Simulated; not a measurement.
# Structure of CaHBr

CaHBr, tetragonal, space group P4/nmm (No. 129), with a = 3.778 Å and c = 7.428 Å. This is the relaxed structure, by LDA.

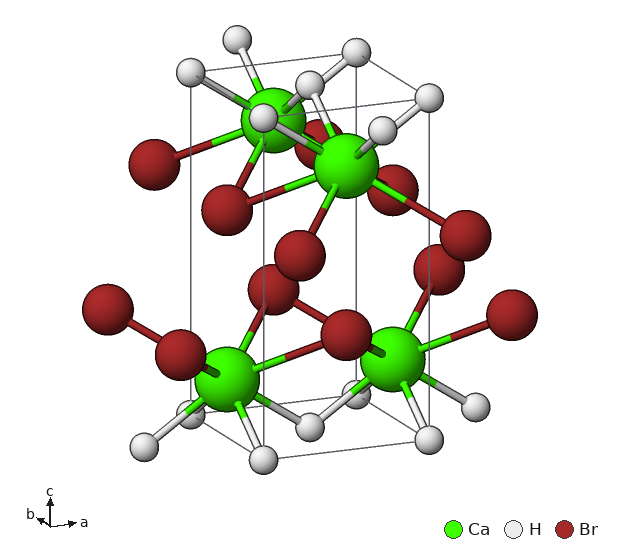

Thin lines mark the conventional cell. Atoms beyond the cell are drawn where they complete the neighbours of those inside.

Around each Ca lie four Br and four H, at the corners of a distorted square antiprism, four at 2.27 Å and four at 2.94 Å. Each H is bound to four Ca. Each Br is bound to four Ca. The bonds drawn link the atoms into layers; none run from one layer to the next.

The conventional cell holds 2 formula units in 106.0 Å³, which makes a density of 3.79 g/cm³.

Cost of the run (cell relaxation, LDA, CaHBr, 6 atoms, k-mesh 6×6×4, cutoff 420 eV): 13 s of wall time on 4 threads of Intel Xeon Platinum 8488C (Sapphire Rapids), shared host.
